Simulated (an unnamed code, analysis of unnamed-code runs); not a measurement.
# The substitutional impurity Sn_Mg in MgS (Fm-3m) at charge 0

One charge state (0) of a substitutional impurity in MgS (Fm-3m), run in a cell of 64 host atoms with 1 Mg taken out and 1 Sn put in.

Program: the unnamed code. Level of theory: plane-wave PAW DFT, PBEsol; relaxation and single points of a defect supercell. Results are calculated unless marked as measured.

## (1) Starting point

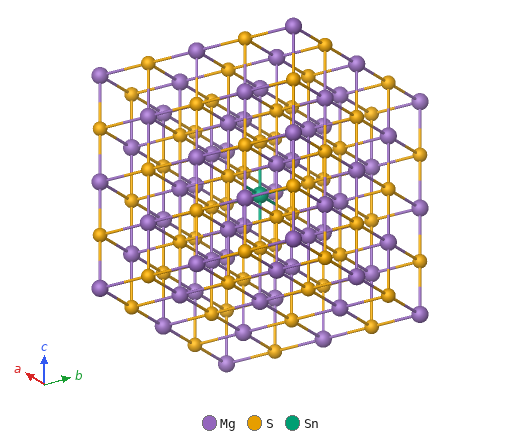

The starting structure, seen from a free direction (magnesium purple, sulfur orange, tin teal). Some periodic images of atoms are drawn too.

The cell holds 64 atoms: 31 Mg, 32 S and 1 Sn. Cell: a = 10.364 Å, b = 10.364 Å, c = 10.364 Å, α = 90.0°, β = 90.0°, γ = 90.0°. It derives from MgS (space group Fm-3m). Nearest the centre at fractional (0.500, 0.500, 0.500): Sn57 at 0.00 Å, S63 at 2.59 Å, S62 at 2.59 Å, S61 at 2.59 Å, S31 at 2.59 Å, S46 at 2.59 Å, S53 at 2.59 Å, Mg58 at 3.66 Å.

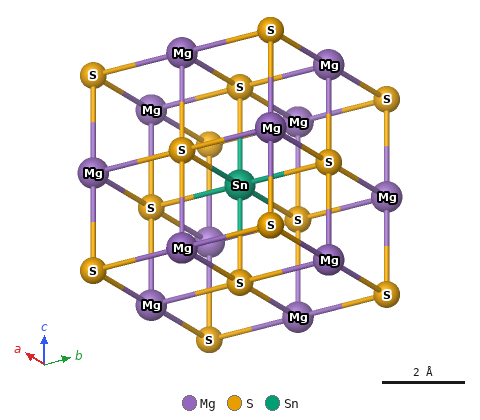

The atoms within 5 Å of the centre.

Coordinates:

```xyz
64
Lattice="10.3640 0.0000 0.0000 0.0000 10.3640 0.0000 0.0000 0.0000 10.3640" Properties=species:S:1:pos:R:3 pbc="T T T"
Mg    0.0000    0.0000    0.0000
Mg    0.0000    2.5910    2.5910
Mg    2.5910    0.0000    2.5910
Mg    2.5910    2.5910    0.0000
S     0.0000    0.0000    2.5910
S     0.0000    2.5910    0.0000
S     2.5910    0.0000    0.0000
S     2.5910    2.5910    2.5910
Mg    0.0000    0.0000    5.1820
Mg    0.0000    2.5910    7.7730
Mg    2.5910    0.0000    7.7730
Mg    2.5910    2.5910    5.1820
S     0.0000    0.0000    7.7730
S     0.0000    2.5910    5.1820
S     2.5910    0.0000    5.1820
S     2.5910    2.5910    7.7730
Mg    0.0000    5.1820    0.0000
Mg    0.0000    7.7730    2.5910
Mg    2.5910    5.1820    2.5910
Mg    2.5910    7.7730    0.0000
S     0.0000    5.1820    2.5910
S     0.0000    7.7730    0.0000
S     2.5910    5.1820    0.0000
S     2.5910    7.7730    2.5910
Mg    0.0000    5.1820    5.1820
Mg    0.0000    7.7730    7.7730
Mg    2.5910    5.1820    7.7730
Mg    2.5910    7.7730    5.1820
S     0.0000    5.1820    7.7730
S     0.0000    7.7730    5.1820
S     2.5910    5.1820    5.1820
S     2.5910    7.7730    7.7730
Mg    5.1820    0.0000    0.0000
Mg    5.1820    2.5910    2.5910
Mg    7.7730    0.0000    2.5910
Mg    7.7730    2.5910    0.0000
S     5.1820    0.0000    2.5910
S     5.1820    2.5910    0.0000
S     7.7730    0.0000    0.0000
S     7.7730    2.5910    2.5910
Mg    5.1820    0.0000    5.1820
Mg    5.1820    2.5910    7.7730
Mg    7.7730    0.0000    7.7730
Mg    7.7730    2.5910    5.1820
S     5.1820    0.0000    7.7730
S     5.1820    2.5910    5.1820
S     7.7730    0.0000    5.1820
S     7.7730    2.5910    7.7730
Mg    5.1820    5.1820    0.0000
Mg    5.1820    7.7730    2.5910
Mg    7.7730    5.1820    2.5910
Mg    7.7730    7.7730    0.0000
S     5.1820    5.1820    2.5910
S     5.1820    7.7730    0.0000
S     7.7730    5.1820    0.0000
S     7.7730    7.7730    2.5910
Sn    5.1820    5.1820    5.1820
Mg    5.1820    7.7730    7.7730
Mg    7.7730    5.1820    7.7730
Mg    7.7730    7.7730    5.1820
S     5.1820    5.1820    7.7730
S     5.1820    7.7730    5.1820
S     7.7730    5.1820    5.1820
S     7.7730    7.7730    7.7730
```

The host's dielectric constants go in as inputs: 5.53 for the electrons alone, 14.81 with the ions, from a response run on this crystal (DFPT, PBEsol) at that run's own cell.

The cell's shortest repeat is 10.4 Å.

## (2) Relaxing the atoms, PBEsol

Random displacements of about 0.05 Å break the site symmetry at the start, so that the relaxation can reach a distorted minimum if there is one. Forces are taken at the zone centre alone.

The input, q0.relax_smeared/input.yaml:

```yaml
crystal:
  lattice:
    - [5.1819804, 0.0, 0.0]
    - [0.0, 5.1819804, 0.0]
    - [0.0, 0.0, 5.1819804]
  atoms:
    - { symbol: Mg, position: [0.0, 0.0, 0.0] }
    - { symbol: Mg, position: [0.0, 0.5, 0.5] }
    - { symbol: Mg, position: [0.5, 0.0, 0.5] }
    - { symbol: Mg, position: [0.5, 0.5, 0.0] }
    - { symbol: S, position: [0.0, 0.0, 0.5] }
    - { symbol: S, position: [0.0, 0.5, 0.0] }
    - { symbol: S, position: [0.5, 0.0, 0.0] }
    - { symbol: S, position: [0.5, 0.5, 0.5] }
  supercell: [2, 2, 2]
  defects: [{ substitution: { at: 56, symbol: Sn } }]
basis:
  ecutwfc: 420
  xc_grid: 2
hamiltonian:
  xc: pbesol
kpoints:
  mp_grid: { grid: [1, 1, 1] }
scf:
  occupations: { method: fermi_dirac, width: 0.01 }
  max_iter: 80
output:
  forces: true
  charged_corrections: { epsilon: 5.53, static_epsilon: 14.81 }
relax:
  f_tol: 0.01
  max_steps: 80
  random_displacement: { amplitude: 0.05, seed: 4903 }
checkpoint:
  write: "../q0.relax_smeared.run"
  compress: false
  write_wavefunctions: true
  write_every: 100000
```

Started as:

```console
$ dft run input.yaml --threads 4 --pin off --max-ram 14131MiB --backend cpu --events-out ev --progress --plain --runs-dir out
```

Numbers of over 12 decimals in the logs are rounded to 6 here.

Output:

```text
[... repeated set-up lines and file paths are left out, and long positions are rounded to six places ...]
Engine: dft, aarch64-unknown-linux-gnu
Pseudopotentials: kind: paw
Pseudopotential: Mg, paw, valence charge 10, recommended cutoff 420 eV (normal), Mg.paw
Pseudopotential: S, paw, valence charge 6, recommended cutoff 420 eV (normal), S.paw
Pseudopotential: Sn, paw, valence charge 14, recommended cutoff 420 eV (normal), Sn.paw
Functional definition: PBEsol
  exchange = pbesol_x
  correlation = pbesol_c
Crystal: 64 atoms, lattice volume = 1113.210 Å³
Basis set: ecut = 420 eV, 21823 PW (Γ), exchange–correlation on 144×144×144 points (8 copies of the dense FFT grid, shifted against one another)
Bands: 322, of which v1, the nominal top of the filled ones, is band 258 counted from 1 (257 counted from 0)
Symmetry: 1 space group operations
k-points: 1
Non-local potential: Mg, projectors of the file, l = 0: 3, l = 1: 2, l = 2: 1
Non-local potential: S, projectors of the file, l = 0: 2, l = 1: 2, l = 2: 2
Non-local potential: Sn, projectors of the file, l = 0: 2, l = 1: 2, l = 2: 2, l = 3: 2
PAW form: soft (Blöchl's): semilocal exchange-correlation on the pseudo side does not see the compensation charge
PAW frozen core: Mg, regenerated for the run's functional, and the local potential with it (the file was generated under x = pbe(κ = 0.804, μ = 0.219515), c = pbe(β = 0.066725))
PAW frozen core: S, regenerated for the run's functional, and the local potential with it (the file was generated under x = pbe(κ = 0.804, μ = 0.219515), c = pbe(β = 0.066725))
PAW frozen core: Sn, regenerated for the run's functional, and the local potential with it (the file was generated under x = pbe(κ = 0.804, μ = 0.219515), c = pbe(β = 0.066725))
PAW one-centre angular grid: Mg, 110 points (default); XC on 64 Gauss nodes
PAW one-centre angular grid: S, 110 points (default); XC on 64 Gauss nodes
PAW one-centre angular grid: Sn, 590 points (default); XC on 64 Gauss nodes
Initial density: superposition of atomic densities (neutral atoms: chi_scale 0, normalization atom), corrected by the library's trained network
Initial wavefunctions: pseudopotential atomic-orbital guess
Functional: x = pbesol(κ = 0.804, μ = 0.123457), c = pbesol(β = 0.046)
SCF iter   1: F=—  HF=-93630.017019 eV  |F-HF|=—  |Δ(HF+E_count)|=         —  Δρ=3.53e-3  dr2=2.83e-1  ethr=1.77e-3  ⟨swp⟩=6.0  Hψ=1377  notcnv=0  defer=28
preconditioner: auto → Resta (q_TF=auto, 2.400 Å⁻¹)  ε∞=4.0  [insulator: Δε(μ)=1.479 eV  Ē_g=10.305 eV  σ=0.010 eV  W_gap=1.00  n_scr=250 (ndim 8)  ℏωp=17.9 eV  f_vac=0.000  D(μ)=0.00/eV (n_scr^D=0)  ε∞_Penn≈4.0]
SCF iter   2: F=—  HF=-93629.942578 eV  |F-HF|=—  |Δ(HF+E_count)|=   7.44e-2  Δρ=1.53e-3  dr2=4.13e-2  ethr=5.49e-5  ⟨swp⟩=3.0  Hψ=515  notcnv=0  defer=57
SCF iter   3: F=—  HF=-93629.932570 eV  |F-HF|=—  |Δ(HF+E_count)|=   1.00e-2  Δρ=4.10e-4  dr2=2.57e-3  ethr=8.00e-6  ⟨swp⟩=4.0  Hψ=402  notcnv=0  defer=57
SCF iter   4: F=—  HF=-93629.932147 eV  |F-HF|=—  |Δ(HF+E_count)|=   4.24e-4  Δρ=9.50e-5  dr2=1.49e-4  ethr=4.98e-7  ⟨swp⟩=2.0  Hψ=412  notcnv=0  defer=57
SCF iter   5: F=—  HF=-93629.935730 eV  |F-HF|=—  |Δ(HF+E_count)|=   3.58e-3  Δρ=2.10e-5  dr2=5.68e-6  ethr=2.89e-8  ⟨swp⟩=2.0  Hψ=551  notcnv=0  defer=57
SCF iter   6: F=-93629.935730 eV  HF=-93629.935730 eV  |F-HF|=2.22e-7  |Δ(HF+E_count)|=   6.58e-8  Δρ=5.11e-6  dr2=3.07e-7  ethr=4.84e-10  ⟨swp⟩=4.0  Hψ=976  notcnv=0
SCF 1 converged in 6 iterations: F = -93629.935730 eV  dr2 = 3.07e-7
  greatest PAW one-centre occupation: 1.000 electrons in one spin orbital (limit 2), on the Mg atom at site 24 (counted from 0), in its partial waves of l = 0
relax step   1: F+E_penalty+E_count = -93629.93573022 eV  Δ(F+E_penalty+E_count) = +0.000e0 eV  max|allowed force component| = 1.355e0 eV/Å  Δτ_max = 0.0000 Å  (6 SCF iters, dr2 threshold 2.50e-6 eV, accepted)
[... the SCF cycles and remarks between the steps are left out from here to the last step ...]
relax step   2: F+E_penalty+E_count = -93630.74689559 eV  Δ(F+E_penalty+E_count) = -8.112e-1 eV  max|allowed force component| = 1.938e-1 eV/Å  Δτ_max = 0.1465 Å  (5 SCF iters, dr2 threshold 1.00e-4 eV, accepted)
relax step   3: F+E_penalty+E_count = -93630.86603377 eV  Δ(F+E_penalty+E_count) = -1.191e-1 eV  max|allowed force component| = 4.792e-2 eV/Å  Δτ_max = 0.0673 Å  (5 SCF iters, dr2 threshold 2.35e-6 eV, accepted)
relax step   4: F+E_penalty+E_count = -93630.86798761 eV  Δ(F+E_penalty+E_count) = -1.954e-3 eV  max|allowed force component| = 1.373e-3 eV/Å  Δτ_max = 0.0118 Å  (5 SCF iters, dr2 threshold 1.43e-7 eV, accepted)
iter 1 solved again at ethr=7.92e-11 eV; its pass at ethr=3.10e-3 eV (dr2=4.09e-7 eV) is discarded
SCF iter   1: F=—  HF=-93630.863462 eV  |F-HF|=—  |Δ(HF+E_count)|=         —  Δρ=5.63e-6  dr2=3.89e-7  ethr=7.92e-11  ⟨swp⟩=2.0  Hψ=1051  notcnv=0  defer=57
SCF iter   2: F=—  HF=-93630.867988 eV  |F-HF|=—  |Δ(HF+E_count)|=   4.53e-3  Δρ=3.43e-6  dr2=1.40e-7  ethr=7.55e-11  ⟨swp⟩=3.0  Hψ=677  notcnv=0  defer=57
SCF iter   3: F=-93630.867988 eV  HF=-93630.867988 eV  |F-HF|=1.35e-8  |Δ(HF+E_count)|=   5.52e-9  Δρ=2.33e-6  dr2=6.45e-8  ethr=1.94e-11  ⟨swp⟩=3.0  Hψ=739  notcnv=0
SCF 5 converged in 3 iterations: F = -93630.867988 eV  dr2 = 6.45e-8
relax step   5: F+E_penalty+E_count = -93630.86798761 eV  Δ(F+E_penalty+E_count) = -8.295e-10 eV  max|allowed force component| = 1.344e-3 eV/Å  Δτ_max = 0.0000 Å  (3 SCF iters, accepted)
NSCF: frozen V_eff on 1 k-points
the band table was solved once a step of the walk had ended and its energy, with any forces and stress, was formed, with the checks that follow a solve (1367 applications of the Hamiltonian). They found nothing against the state; [...]
SCF converged after 3 iterations
Free energy (F): -93630.867988 eV
Harris-Foulkes:  -93630.867988 eV  (|F-HF|=1.35e-8)
Internal energy: -93630.867988 eV  (E = F + TS)
E sigma→0 (E₀):  -93630.867988 eV
Fermi energy:    8.345899 eV
--- Per-component energies (eV) ---
  E_band       = -10208.449308
  E_kinetic    = 6051.075228
  E_local      = -52311.945867  (includes V_loc(G=0)·N_el)
  E_nonlocal   = 3850.444949
  E_hartree    = 18838.688388
  E_xc         = -4402.937150
  E_vxc        = -4123.301569  (∫ρ·V_xc dr)
  E_paw        = -31481.606325  (= ΣΔE_a)
  E_vpaw       = -1352.117501  (= ΣTr[D̂ρ^β])
  E_aug_tail   = -0.000076  (compensation charges beyond the density's cutoff)
  E_ewald      = -34178.679082
  E_core_change = 4.091948  (= ΣΔE_core)
  E_smearing   = -0.000000  (= −TS)
  E_closure    = -0.000000  (closes the sum)
  Σ components = -93630.867988   (vs F -93630.867988, Δ=0.00e0)
--- Forces (eV/Å), atoms counted from 1 ---
  atom   1  Mg    -0.00026240     0.00011465     0.00035171
  atom   2  Mg    -0.00004928     0.00049834     0.00030688
  [... 9 atoms left out ...]
  atom  12  Mg     0.00017459     0.00056548    -0.00008679
  [... 18 atoms left out ...]
  atom  31  S      0.00000344    -0.00022574    -0.00035116
  [... 2 atoms left out ...]
  atom  34  Mg     0.00033823     0.00003718     0.00020645
  [... 7 atoms left out ...]
  atom  42  Mg    -0.00012231     0.00003639     0.00046924
  [... 3 atoms left out ...]
  atom  46  S      0.00018310    -0.00017227    -0.00026889
  [... 6 atoms left out ...]
  atom  53  S      0.00071871     0.00035862    -0.00134370
  [... 3 atoms left out ...]
  atom  57  Sn     0.00029060    -0.00012211     0.00042658
  [... 3 atoms left out ...]
  atom  61  S      0.00029443     0.00067452    -0.00097050
  atom  62  S      0.00004585    -0.00008448    -0.00004928
  atom  63  S     -0.00026565     0.00038211     0.00000807
  [... 1 atom left out ...]
  max |Σ_I F_I| component: 5.97e-5 eV/Å
--- Band table (eV) ---
  k-point 0: bands = ["-67.7051", "-67.7049", "-67.7049", "-67.7049", [... 314 left out ...] "14.2921", "14.3645", "14.3645", "14.3646"]
--- Relaxed structure (5 steps of the walk, 5 accepted, 0 SCFs on fresh bases) ---
  F+E_penalty+E_count = -93630.86798761 eV   max|allowed force component| = 1.344e-3 eV/Å
  atoms:
    - { symbol: Mg, position: [-9.436234450433175e-5, 0.000940, -0.000251] }
    - { symbol: Mg, position: [-0.000121, 0.250488, 0.249353] }
    [... 9 atoms left out ...]
    - { symbol: Mg, position: [0.247126, 0.248196, 0.499779] }
    [... 18 atoms left out ...]
    - { symbol: S, position: [0.239203, 0.500944, 0.499783] }
    [... 2 atoms left out ...]
    - { symbol: Mg, position: [0.499875, 0.248194, 0.247025] }
    [... 7 atoms left out ...]
    - { symbol: Mg, position: [0.499895, 0.248211, 0.752511] }
    [... 3 atoms left out ...]
    - { symbol: S, position: [0.499873, 0.240280, 0.499776] }
    [... 6 atoms left out ...]
    - { symbol: S, position: [0.499869, 0.500932, 0.239145] }
    [... 3 atoms left out ...]
    - { symbol: Sn, position: [0.499869, 0.500953, 0.499792] }
    [... 3 atoms left out ...]
    - { symbol: S, position: [0.499884, 0.500938, 0.760480] }
    - { symbol: S, position: [0.499875, 0.761624, 0.499760] }
    - { symbol: S, position: [0.760548, 0.500935, 0.499774] }
    [... 1 atom left out ...]
```

Elapsed: 28 s, on 4 threads of Arm Neoverse V2, shared host; peak memory 1.4 GiB; 1.7 min of CPU time.

The steps of the relaxation:

| step | energy less that of the first step (eV) | largest force component (eV/Å) |
| --- | --- | --- |
| 1 | 0.0000 | 1.3545 |
| 2 | -0.8112 | 0.1938 |
| 3 | -0.9303 | 0.0479 |
| 4 | -0.9323 | 0.0014 |
| 5 | -0.9323 | 0.0013 |

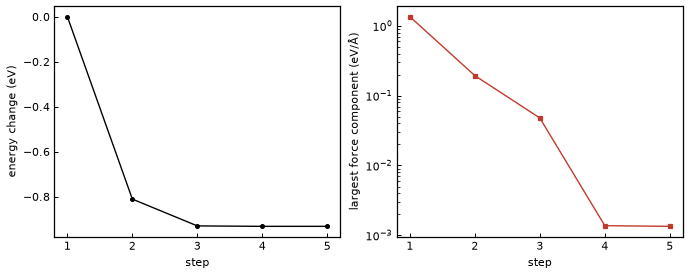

Energy and largest force along the relaxation.

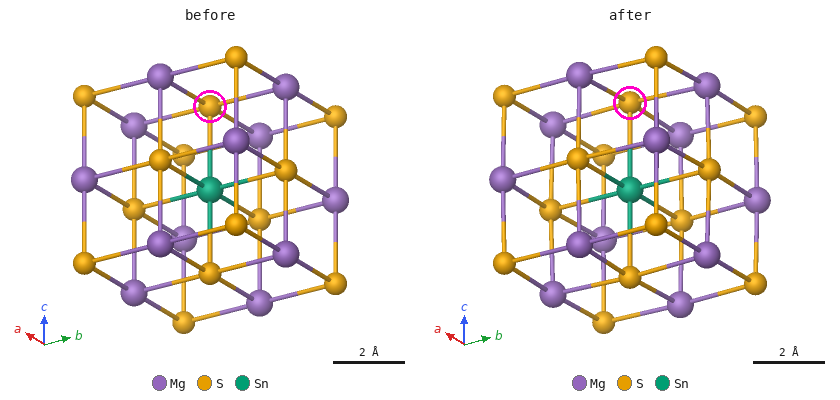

Before and after: the atoms that start within 5 Å of the centre. S61, which moves most, is ringed if it is among them.

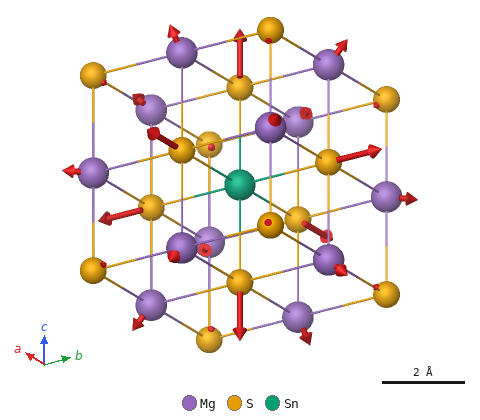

Displacements in the relaxation from the typed sites near the centre, exaggerated, the mean shift taken out; the longest in the cell stands for 0.11 Å.

The atoms that moved most (Å, from the sites as typed, ahead of the random displacement, the mean shift of all atoms taken out):

```csv
atom,dx,dy,dz,length
S61,0.000,0.000,0.111,0.111
S62,0.000,0.111,0.000,0.111
S31,-0.111,0.000,0.000,0.111
S63,0.110,0.000,0.000,0.110
S46,0.000,-0.110,0.000,0.110
S53,0.000,0.000,-0.110,0.110
Mg28,-0.029,0.029,0.000,0.041
Mg59,0.029,0.000,0.028,0.040
```

The largest force component ends at 0.0013 eV/Å, within the tolerance of 0.01 eV/Å. The energy fell by 0.93 eV, counted from the randomly displaced start.

Neighbours of Sn57 at the end:

| atom | distance (Å) |
| --- | --- |
| S53 | 2.701 |
| S31 | 2.702 |
| S62 | 2.702 |
| S46 | 2.702 |
| S63 | 2.702 |
| S61 | 2.702 |
| Mg58 | 3.704 |
| Mg27 | 3.704 |
| Mg42 | 3.704 |
| Mg60 | 3.704 |
| Mg50 | 3.704 |
| Mg59 | 3.704 |
| Mg44 | 3.705 |
| Mg12 | 3.705 |
| Mg28 | 3.705 |
| Mg19 | 3.705 |

(Part 1 of 2 ends here.)

[Logs are printed without paths, hosts, clocks, repeated set-up lines and the standing remarks that a program may print on its own settings, such as how far it seeks lower states.]

[Hosts, paths, dates, database ids (printed as entryN), source tags and the programs' standing remarks are cut or masked in the printed files.]

[A defect's name tells the site on which it was built; relaxed atoms can leave that site.]

[For some hosts the program warned that the k-mesh of the response run may be too coarse for force constants and the static dielectric constant; such warnings are not shown here.]
